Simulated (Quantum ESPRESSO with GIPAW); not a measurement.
# Solid-state NMR of PNF2 by GIPAW, part 2 of 2

Aim: the magnetic shielding of every site in PNF2.

Quantum ESPRESSO with GIPAW; PBEsol.

So far. Step 3 (Shieldings): In this run the largest span is that of F (site symmetry 1), with principal values 131.4, 148.0 and 308.8 ppm. On F the most shielded direction lies 3° off its short bond to P: a field along the bond can't mix the bonding orbital with those across it, so the paramagnetic term is smallest there.

**4. Sites, surroundings and shifts (continued)**

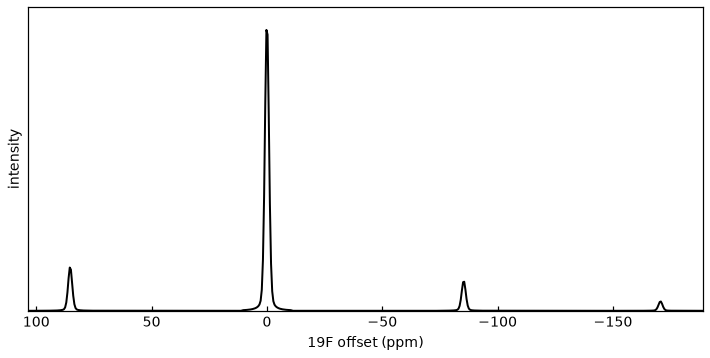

Simulated spectrum: 19F MAS at 40 kHz, 11.7 T (468.9 MHz), lines broadened by 2 ppm; the axis counts ppm from the isotropic position of F, as −Δσ; rigid lattice, with dipolar and J couplings left out. Lines over 1.5 % of the strongest (ppm: area): 85.3: 0.15, 0.0: 1.00, -85.3: 0.10, -170.6: 0.03. Spinning sidebands lie 85.3 ppm apart.

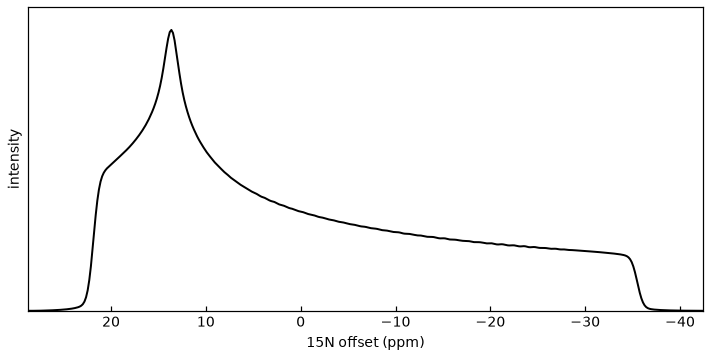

Simulated spectrum: 15N static powder, 14.1 T (60.9 MHz), lines broadened by 1.1 ppm; the axis counts ppm from the isotropic position of N, as −Δσ; rigid lattice, with dipolar and J couplings left out. Most prominent maxima (ppm: height): 13.6: 1.00.

**5. What the settings change**

Each row names what was changed: another mesh tests the sampling of the zone.

Changes of σ_iso (ppm) against the run above (PBEsol, cutoffs 55 and 340 Ry, mesh 3×3×3, 9.6 min). Times are CPU times of pw.x and gipaw.x together, on 4 MPI ranks of Arm Neoverse V1, shared host; on a shared host they are rough.

| run | CPU time | f-sum miss | P | F | N |
| --- | --- | --- | --- | --- | --- |
| mesh 4×4×4 | 24 min | 0.011 | -0.0 | +0.8 | +0.1 |

**6. A run with a fault**

One more run, with a slip of the kind that is easily made.

Input file scf.in:

```
&control
  calculation = 'scf'
  prefix = 'x'
  outdir = './tmp/'
  pseudo_dir = './'
/
&system
  ibrav = 0
  nat = 8
  ntyp = 3
  ecutwfc = 55
  ecutrho = 340
  nbnd = 24
/
&electrons
  conv_thr = 1.0d-05
  mixing_beta = 0.7
  electron_maxstep = 100
/
ATOMIC_SPECIES
  P 30.974 P.pbesol-n-kjpaw_psl.1.0.0-gipaw.UPF
  F 18.998 F.pbesol-n-kjpaw_psl.1.0.0-gipaw.UPF
  N 14.007 N.pbesol-n-kjpaw_psl.1.0.0-gipaw.UPF
CELL_PARAMETERS angstrom
  4.34500000 -2.69000000 0.00000000
  4.34500000 2.69000000 0.00000000
  0.00000000 0.00000000 4.86000000
ATOMIC_POSITIONS crystal
  P 0.86122442 0.13877558 0.49761960
  P 0.13877558 0.86122442 -0.00238040
  F 0.82083337 0.45111955 0.42324887
  F 0.17916663 0.54888045 0.92324887
  F 0.54888045 0.17916663 0.42324887
  F 0.45111955 0.82083337 0.92324887
  N 0.10130693 0.89869307 0.31688266
  N 0.89869307 0.10130693 0.81688266
K_POINTS automatic
  3 3 3 0 0 0
```

Started as:

```
mpirun -np 4 pw.x -nk 4 -in scf.in > scf.out
```

This SCF reached its threshold; then the response:

Input file nmr.in:

```
&inputgipaw
  job = 'nmr'
  prefix = 'x'
  tmp_dir = './tmp/'
  restart_mode = 'from_scratch'
  verbosity = 'low'
  q_gipaw = 0.01
  spline_ps = .true.
  conv_threshold = 1.0d-11
  use_nmr_macroscopic_shape = .false.
  pawproj(1) = .true.
  pawproj(2) = .true.
  pawproj(3) = .true.
/
```

Started as:

```
mpirun -np 4 gipaw.x -in nmr.in > nmr.out
```

The log of the run:

```text
[banner, memory and clock lines left out]
[a note of our patched build left out]

     Parallelizing q-star over 1 images

     IMPORTANT: XC functional enforced from input :
     Exchange-correlation= PBESOL
                           (   1   4  10   8   0   0   0)
     Any further DFT definition will be discarded
     Please, verify this is what you really want

     In N.pbesol-n-kjpaw_psl.1.0.0-gipaw.UPF the largest augmentation function (projectors 1 and 4, L = 1) is 9.4 times
     as large as its charge; the limit is 4.5
     Functions over the limit replaced by smooth ones with the moment of the charge, as in the saved run: 2

     Check: negative core charge=   -0.000004
[...]
alpha_pv=     49.7444 eV

     spline_ps is .false., expect some extrapolation errors

     q-space interpolation up to    66.00 Rydberg

     GIPAW job: nmr
     NMR macroscopic correction: no
[...]
Computing the magnetic susceptibility     isolve=0    ethr=  0.1000E-10
     Starting from scratch
     k-point #    1 of     8      pool #  1    cpu time:       1.2
[...]
Total NMR chemical shifts in ppm: ---------------------------------------
     (adopting the Simpson convention for anisotropy and asymmetry)-----------

     Atom  1  P   pos: (  0.850244 -0.380289  0.473247)  Total sigma:         284.51
[...]
P       1    anisotropy:    137.64    eta:    0.0676
[...]
Atom  2  P   pos: (  0.850244  0.380289 -0.002264)  Total sigma:         284.51
[...]
Atom  3  F   pos: (  1.081471 -0.194613  0.402519)  Total sigma:         196.00
[...]
F       3    anisotropy:    169.12    eta:    0.1466
[...]
Atom  4  F   pos: (  0.619018  0.194613  0.878029)  Total sigma:         196.00
[...]
Atom  5  F   pos: (  0.619018 -0.194613  0.402519)  Total sigma:         196.00
[...]
Atom  6  F   pos: (  1.081471  0.194613  0.878029)  Total sigma:         196.00
[...]
Atom  7  N   pos: (  0.850244  0.419735  0.301362)  Total sigma:         144.72
[...]
N       7    anisotropy:     53.17    eta:    0.2292
[...]
Atom  8  N   pos: (  0.850244 -0.419735  0.776873)  Total sigma:         144.72
[...]
```

The job ended after 2.1 min (4 MPI ranks of Arm Neoverse V1, shared host; peak memory 0.45 GiB; 8.3 min of CPU time).

The run ends without an error, but the fault (a loose SCF threshold) moves σ_iso of P by -0.2 ppm (both without the shape term); the f-sum rule is missed by 0.034 electrons. Here the result hardly suffers, which can't be known without the sound run. Errors of the ground-state wavefunctions pass into the induced current.

**7. Results**

| Item | Value |
| --- | --- |
| 31P shielding without shape term | 284.7 ppm |
| 19F shielding without shape term | 196.1 ppm |
| 15N shielding without shape term | 144.9 ppm |

**Reading.** 31P has one site (PF2N2), with isotropic shielding 284.7 ppm (shape term left out). A shift needs a reference, δ = σ_ref − σ, fixed on measured compounds; for 31P of this kind at this level too few were at hand, or they scattered too widely about a line, so none is given. Going to mesh 4×4×4 changes no isotropic shielding by more than 0.8 ppm, so the main run is converged in that respect. A higher cutoff was not carried through on these files. This build of gipaw.x prints that it is not audited and that its numbers are no references by themselves. It also reports spline_ps as false although the input sets it; why was not traced.

[Banner, clock, file and message-heading lines were taken out of the pw.x and gipaw.x logs.]

[Logs are printed without paths, hosts, clocks, repeated set-up lines and the standing remarks that a program may print on its own settings, such as how far it seeks lower states.]

[Hosts, paths, dates, database ids (printed as entryN), source tags and the programs' standing remarks are cut or masked in the printed files.]

[Where no reference line passes its bar on scatter, no shift is given, so a measured shift of this compound may stand uncompared.]

[This study's Quantum ESPRESSO runs used a patched development version (8.0dev).]
